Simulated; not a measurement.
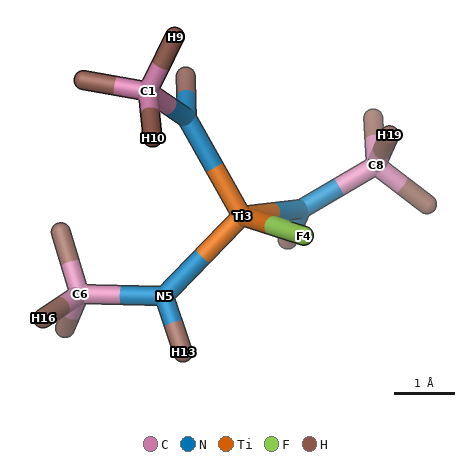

*The starting structure (stick view, seen at a tilt; atoms are numbered from 1 in the order of the input). Sticks mark near contacts.*

Bond lengths as drawn: C–H 1.09 to 1.10 Å, C–N 1.44 to 1.45 Å, F–Ti 1.80 Å, H–N 1.01 to 1.02 Å and N–Ti 1.88 Å.

## C$_{3}$H$_{12}$FN$_{3}$Ti: molecular dynamics (part 1 of 3)

System: C$_{3}$H$_{12}$FN$_{3}$Ti, SMILES C[NH][Ti]([F])([NH]C)[NH]C.
Method: RKS revPBE-d3bjatm/6-31G*.

The geometry comes from this level: PBE0-D4/def2-TZVP. Figures and captions count atoms from 1; the log counts them from 0 in places.

**Input**
```yaml
crystal:
  periodic: [false, false, false]
  atoms:
    - {symbol: C, position_ang: [2.138936, 1.331675, 0.712623]}
    - {symbol: N, position_ang: [1.381698, 0.259222, 0.107921]}
    - {symbol: Ti, position_ang: [-0.399911, -0.147668, 0.553281]}
    - {symbol: F, position_ang: [-0.677241, -0.105475, 2.326808]}
    - {symbol: N, position_ang: [-1.488230, 1.090465, -0.351227]}
    - {symbol: C, position_ang: [-1.237835, 2.044043, -1.405727]}
    - {symbol: N, position_ang: [-0.744605, -1.844194, -0.180801]}
    - {symbol: C, position_ang: [-0.292815, -3.077824, 0.422015]}
    - {symbol: H, position_ang: [3.004921, 0.966441, 1.277852]}
    - {symbol: H, position_ang: [1.509950, 1.885991, 1.415712]}
    - {symbol: H, position_ang: [2.500546, 2.052970, -0.031083]}
    - {symbol: H, position_ang: [1.931148, -0.304584, -0.524994]}
    - {symbol: H, position_ang: [-2.426110, 1.188930, 0.025910]}
    - {symbol: H, position_ang: [-0.207587, 1.942061, -1.749890]}
    - {symbol: H, position_ang: [-1.893402, 1.881912, -2.270699]}
    - {symbol: H, position_ang: [-1.378043, 3.080147, -1.072946]}
    - {symbol: H, position_ang: [-1.336434, -1.991829, -0.985686]}
    - {symbol: H, position_ang: [0.340899, -3.661553, -0.257711]}
    - {symbol: H, position_ang: [0.306197, -2.863799, 1.312476]}
    - {symbol: H, position_ang: [-1.123983, -3.717528, 0.742366]}
basis:
  gaussian: {orbitals: "6-31G*"}
hamiltonian: {xc: {name: revPBE}, dispersion: d3bjatm}
md: {timestep: 1 fs, n_steps: 20, ensemble: nvt_langevin, temperature: 300, initial_velocities: maxwell_boltzmann, friction: 0.01, seed: 813}
```

Hardware: 4 CPU threads, shared host.

Launch command:
```bash
dft run in.yaml --threads 4 --pin off --events-out ev --progress --plain --max-ram 46080MiB --backend cpu
```

**Output**
```
Functional definition: revPBE
  name "revPBE"
  cite "Zhang & Yang, Phys. Rev. Lett. 80, 890 (1998) doi:10.1103/PhysRevLett.80.890"
  cite "Perdew, Burke & Ernzerhof, Phys. Rev. Lett. 77, 3865 (1996) doi:10.1103/PhysRevLett.77.3865"
  parameter kappa = 1.245
  parameter beta = 0.06672455060314922
  exchange = pbe_x(kappa = kappa, mu = beta*pi^2/3)
  correlation = pbe_c(beta = beta)
2111 factors; their error is unknown
mean field evaluation 1: about -33577.5857 eV, gradient 1.2e2 eV
mean field evaluation 2: about -33111.4414 eV, gradient 4.8e2 eV
mean field evaluation 4: about -33573.0547 eV, gradient 1.4e2 eV
mean field evaluation 8: about -33605.5705 eV, gradient 1.1e0 eV
mean field evaluation 16: about -33605.4541 eV, gradient 5.8e-3 eV
mean field -33605.45406650 eV, -1234.9776583488 hartree, gradient 6.9e-6 eV, S^2 0.000000; 0 other end points of the search recorded, 0 dependent functions left out
the calculation of the forces begins
reference -33605.45417164 eV, -1234.9776622129 hartree; 41, 41 occupied and 124, 124 virtual orbitals, 2111 factors
md step     0: t =     0.00 fs  T =   285.0 K  F+E_penalty+E_count = -33606.58587015 eV  E_kin = 0.736782 eV  (36 SCF iters)
these checks for a lower state are left out or cut short: starts, cluster_reference, orbital_swaps, neighbouring_geometries, increment
2111 factors; their error is unknown
mean field evaluation 32: about -33605.3709 eV, gradient 2.0e-5 eV
mean field -33605.37085356 eV, -1234.9746003298 hartree, gradient 2.0e-5 eV, S^2 0.000000; 0 other end points of the search recorded, 0 dependent functions left out
[... from here on the field's lines of each further geometry are left out, up to the last ...]
md step     1: t =     1.00 fs  T =   268.7 K  F+E_penalty+E_count = -33606.50220589 eV  E_kin = 0.694715 eV  (35 SCF iters, 3 dispersion substeps)
md step     2: t =     2.00 fs  T =   215.3 K  F+E_penalty+E_count = -33606.31774535 eV  E_kin = 0.556503 eV  (34 SCF iters, 3 dispersion substeps)
md step     3: t =     3.00 fs  T =   190.3 K  F+E_penalty+E_count = -33606.21841781 eV  E_kin = 0.491854 eV  (35 SCF iters, 3 dispersion substeps)
md step     4: t =     4.00 fs  T =   200.9 K  F+E_penalty+E_count = -33606.23077634 eV  E_kin = 0.519385 eV  (36 SCF iters, 3 dispersion substeps)
md step     5: t =     5.00 fs  T =   205.2 K  F+E_penalty+E_count = -33606.24790039 eV  E_kin = 0.530416 eV  (36 SCF iters, 3 dispersion substeps)
md step     6: t =     6.00 fs  T =   162.3 K  F+E_penalty+E_count = -33606.18865117 eV  E_kin = 0.419532 eV  (36 SCF iters, 3 dispersion substeps)
md step     7: t =     7.00 fs  T =   134.6 K  F+E_penalty+E_count = -33606.08364532 eV  E_kin = 0.347918 eV  (35 SCF iters, 3 dispersion substeps)
md step     8: t =     8.00 fs  T =   122.5 K  F+E_penalty+E_count = -33606.05249212 eV  E_kin = 0.316676 eV  (35 SCF iters, 3 dispersion substeps)
md step     9: t =     9.00 fs  T =   160.2 K  F+E_penalty+E_count = -33606.14758969 eV  E_kin = 0.414117 eV  (36 SCF iters, 3 dispersion substeps)
md step    10: t =    10.00 fs  T =   208.5 K  F+E_penalty+E_count = -33606.28912041 eV  E_kin = 0.539081 eV  (35 SCF iters, 3 dispersion substeps)
md step    11: t =    11.00 fs  T =   234.3 K  F+E_penalty+E_count = -33606.35496186 eV  E_kin = 0.605623 eV  (34 SCF iters, 3 dispersion substeps)
md step    12: t =    12.00 fs  T =   229.7 K  F+E_penalty+E_count = -33606.30737714 eV  E_kin = 0.593864 eV  (36 SCF iters, 3 dispersion substeps)
md step    13: t =    13.00 fs  T =   214.8 K  F+E_penalty+E_count = -33606.25012123 eV  E_kin = 0.555394 eV  (36 SCF iters, 3 dispersion substeps)
md step    14: t =    14.00 fs  T =   231.5 K  F+E_penalty+E_count = -33606.28628028 eV  E_kin = 0.598436 eV  (36 SCF iters, 3 dispersion substeps)
md step    15: t =    15.00 fs  T =   264.0 K  F+E_penalty+E_count = -33606.34529438 eV  E_kin = 0.682422 eV  (36 SCF iters, 3 dispersion substeps)
md step    16: t =    16.00 fs  T =   262.8 K  F+E_penalty+E_count = -33606.30344187 eV  E_kin = 0.679476 eV  (36 SCF iters, 3 dispersion substeps)
md step    17: t =    17.00 fs  T =   227.9 K  F+E_penalty+E_count = -33606.20584424 eV  E_kin = 0.589208 eV  (36 SCF iters, 3 dispersion substeps)
md step    18: t =    18.00 fs  T =   213.5 K  F+E_penalty+E_count = -33606.15789994 eV  E_kin = 0.551914 eV  (36 SCF iters, 3 dispersion substeps)
md step    19: t =    19.00 fs  T =   224.1 K  F+E_penalty+E_count = -33606.15934553 eV  E_kin = 0.579453 eV  (36 SCF iters, 3 dispersion substeps)
the calculation of the forces begins
reference -33605.05646262 eV, -1234.9630466759 hartree; 41, 41 occupied and 124, 124 virtual orbitals, 2111 factors
2111 factors; their error is unknown
mean field evaluation 192: about -33605.0564 eV, gradient 1.8e-5 eV
mean field -33605.05635724 eV, -1234.9630428034 hartree, gradient 4.0e-5 eV, S^2 0.000000; 1 other end points of the search recorded, 0 dependent functions left out
the calculation of the forces begins
reference -33605.05646262 eV, -1234.9630466759 hartree; 41, 41 occupied and 124, 124 virtual orbitals, 2111 factors
md step    20: t =    20.00 fs  T =   219.3 K  F+E_penalty+E_count = -33606.15556338 eV  E_kin = 0.567026 eV  (39 SCF iters, 3 dispersion substeps)
```

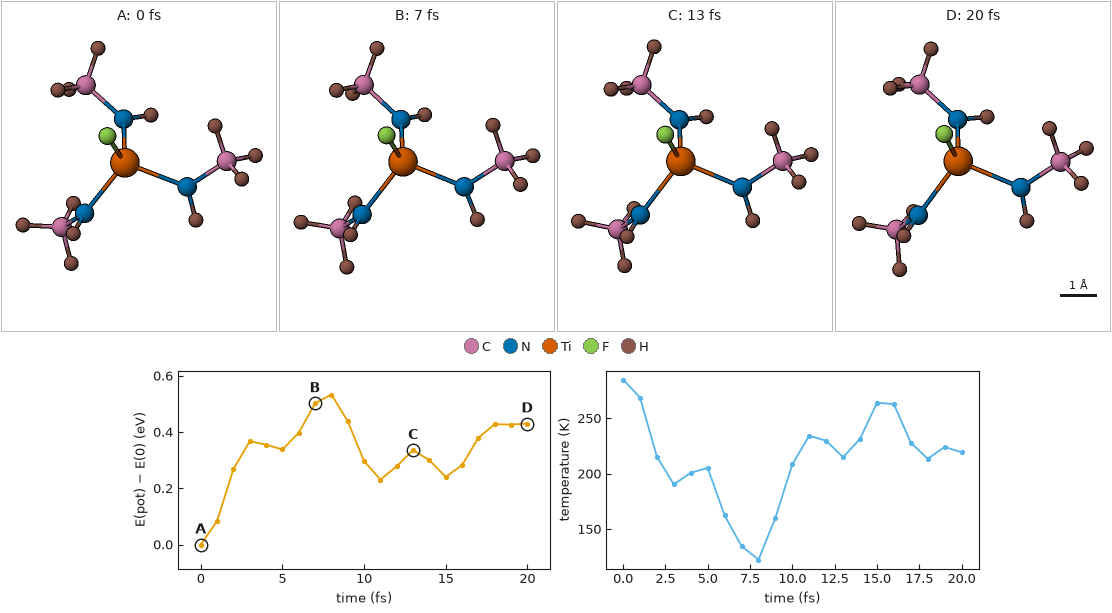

*Frames of the molecular dynamics (ball-and-stick, seen at a tilt) above the curves, on which the letters mark them.*

The trajectory kept here has 21 frames over 20 fs. The temperature starts at 285 K, ranges from 122 to 285 K and averages 230 K over the second half. The potential energy ends 0.430 eV above its first value. After an unweighted best fit of the last frame on the first, the root-mean-square displacement is 0.15 Å, and H14 has moved furthest (0.30 Å).

```
Total energy: -33606.15566875 eV, -1235.0034417561 hartree
Atom 0 at     2.176368     1.345440     0.649665 Å, force    -0.178300     0.998188    -0.981250 eV/Å
Atom 1 at     1.401826     0.267489     0.029809 Å, force    -0.129184     0.068926    -0.062964 eV/Å
Atom 2 at    -0.374712    -0.121133     0.602061 Å, force    -0.747739     0.318223    -0.197549 eV/Å
Atom 3 at    -0.639739    -0.147828     2.416118 Å, force     0.154956     0.105902    -0.775824 eV/Å
Atom 4 at    -1.528208     1.100147    -0.400997 Å, force     0.577848     0.311301    -0.482499 eV/Å
Atom 5 at    -1.250494     2.029804    -1.565706 Å, force    -0.815942    -1.999337    -0.496253 eV/Å
Atom 6 at    -0.762046    -1.829671    -0.168326 Å, force     0.852891     0.642116     1.292804 eV/Å
Atom 7 at    -0.319613    -3.059180     0.469598 Å, force    -1.039355    -1.151876     1.232702 eV/Å
Atom 8 at     2.992842     0.998964     1.230099 Å, force     1.343953    -0.830438     0.872176 eV/Å
Atom 9 at     1.603021     1.964328     1.347018 Å, force    -0.795670    -0.205214     0.253535 eV/Å
Atom 10 at     2.616681     2.153985    -0.005056 Å, force    -0.336124    -0.742109    -0.397031 eV/Å
Atom 11 at     1.904880    -0.376404    -0.610607 Å, force     0.022693     0.636252     0.447183 eV/Å
Atom 12 at    -2.469778     1.306101    -0.012699 Å, force     0.377687    -0.073587    -0.172650 eV/Å
Atom 13 at    -0.296969     1.783259    -2.100397 Å, force    -0.456030    -0.058101     0.609279 eV/Å
Atom 14 at    -2.081986     1.992602    -2.344808 Å, force     0.571579    -0.296397     0.579826 eV/Å
Atom 15 at    -1.234718     3.047400    -1.262854 Å, force     0.288957     1.516211     0.639815 eV/Å
Atom 16 at    -1.373085    -1.912908    -0.957507 Å, force    -0.483948    -0.426296    -0.694588 eV/Å
Atom 17 at     0.478979    -3.582538    -0.064750 Å, force     0.180312    -0.260432    -0.564454 eV/Å
Atom 18 at     0.131199    -2.901056     1.496557 Å, force    -0.439523     0.405673    -0.647669 eV/Å
Atom 19 at    -1.179712    -3.827481     0.673786 Å, force     1.050937     1.040996    -0.454591 eV/Å
Dipole moment:     0.091224     0.027165    -0.421860 e Å
```

**Trajectory as extended XYZ (Å, eV, eV/Å), 21 frames, from step=0 to step=20**
```
20
Properties=species:S:1:pos:R:3:forces:R:3 step=0 time_fs=0.0 energy=-33606.58587 temperature=285.0
C     2.1389    1.3317    0.7126    0.0862   0.0770   0.0291
N     1.3817    0.2592    0.1079   -0.2251   0.0008  -0.0171
Ti   -0.3999   -0.1477    0.5533   -0.0607   0.0517   0.4766
F    -0.6772   -0.1055    2.3268   -0.0319   0.0128   0.1504
N    -1.4882    1.0905   -0.3512    0.1788  -0.1875  -0.0463
C    -1.2378    2.0440   -1.4057    0.0127   0.0880  -0.0773
N    -0.7446   -1.8442   -0.1808    0.1010   0.1950   0.0296
C    -0.2928   -3.0778    0.4220    0.0133  -0.1092   0.0280
H     3.0049    0.9664    1.2779    0.3495  -0.1212   0.2226
H     1.5099    1.8860    1.4157   -0.2329   0.1803   0.2277
H     2.5005    2.0530   -0.0311    0.1485   0.2799  -0.2643
H     1.9311   -0.3046   -0.5250    0.3446  -0.3135  -0.3555
H    -2.4261    1.1889    0.0259   -0.5400   0.0761   0.1984
H    -0.2076    1.9421   -1.7499    0.3621  -0.0631  -0.0809
H    -1.8934    1.8819   -2.2707   -0.2504  -0.0398  -0.3403
H    -1.3780    3.0801   -1.0729   -0.0544   0.4181   0.1078
H    -1.3364   -1.9918   -0.9857   -0.3402  -0.1219  -0.4674
H     0.3409   -3.6616   -0.2577    0.2389  -0.2424  -0.2453
H     0.3062   -2.8638    1.3125    0.2099   0.0913   0.2967
H    -1.1240   -3.7175    0.7424   -0.3101  -0.2724   0.1275
20
Properties=species:S:1:pos:R:3:forces:R:3 step=1 time_fs=1.0 energy=-33606.50221 temperature=268.7
C     2.1387    1.3312    0.7114    0.3746  -0.2559   0.4615
N     1.3764    0.2649    0.1099    0.6593  -0.9374  -0.9075
Ti   -0.3957   -0.1478    0.5545   -0.3741   0.1710   0.4983
F    -0.6791   -0.1089    2.3318   -0.0014   0.0147   0.0556
N    -1.4879    1.0939   -0.3591   -0.7832  -0.3091   0.5688
C    -1.2412    2.0386   -1.4131   -0.2121   1.2281   0.7249
N    -0.7439   -1.8397   -0.1786   -0.1491  -0.0777  -0.3504
C    -0.2970   -3.0786    0.4274    0.8915   0.4027  -0.8730
H     3.0180    0.9557    1.2895   -0.1185   0.1216  -0.1244
H     1.5029    1.8775    1.4183   -0.1031   0.2747   0.1258
H     2.4893    2.0142   -0.0626    0.2881   0.5813  -0.2061
H     1.9583   -0.3022   -0.5455   -0.4879   0.3686   0.4740
H    -2.4507    1.1951    0.0276    0.4487  -0.0484  -0.1869
H    -0.2258    1.9273   -1.7457    0.9263  -0.0931  -0.3238
H    -1.8924    1.8918   -2.2647   -0.5731  -0.1030  -0.7218
H    -1.3649    3.1101   -1.0692    0.0332  -0.4983  -0.2076
H    -1.3387   -2.0194   -0.9869   -0.1179   0.0847  -0.1536
H     0.3467   -3.6601   -0.2630    0.0280  -0.0940  -0.0165
H     0.2957   -2.8693    1.3060    0.4706   0.1726   0.6978
H    -1.1129   -3.6897    0.7272   -1.1998  -1.0030   0.4651
```

Cost: the run behind this (20 atoms in its input) needed 76 s of wall time on 4 threads of AMD EPYC 7R13. The machine was shared, and the program was a development build.
